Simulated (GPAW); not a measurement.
# PbTe: how losses change with momentum transfer

PbTe in the cubic space group Fm3̄m; a = 6.462 Å. GPAW computed the loss function with PBE in the random-phase approximation, with local fields, on 9 × 9 × 9 k-points and with Lorentzian lines of 0.30 eV full width. Each curve belongs to one momentum that the fast electron hands over, and is widened by a Gaussian of 0.8 eV, much as a spectrometer would do.

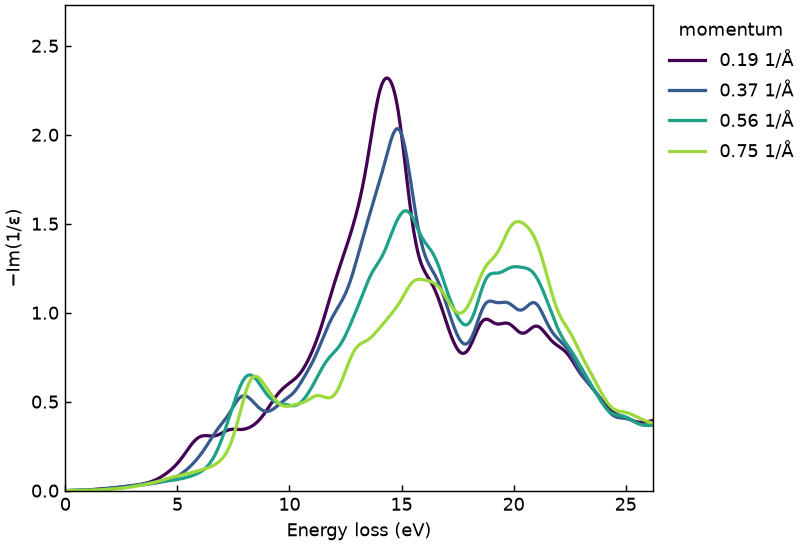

```
momentum (1/Å)  highest point (eV)  its height
          0.19                14.4        2.32
          0.37                14.8        2.03
          0.56                15.2        1.57
          0.75                20.2        1.51
```

The highest point moves up with momentum, from 14.4 to 20.2 eV. Such a step can come from weight that passes from one maximum to another, rather than from one excitation that shifts. The momentum points along a body diagonal of the cube.

Small ripples in the curves can come from the mesh.

Wall times in the study that this comes from, which may hold more runs than are used here (GPAW, PBE, TePb, 2 atoms, cutoff 500 eV), all on 1 thread of Arm Neoverse V2, shared host:

| run | k-mesh | local-field cutoff | wall time |
| --- | --- | --- | --- |
| SCF | 6×6×6 | – | 6 s |
| states at fixed density | 9×9×9 | – | 64 s |
| loss spectrum | 9×9×9 | 50 eV | 51 s |

Each time is that of one step. Some steps read the files of earlier runs, which need not all be listed here.
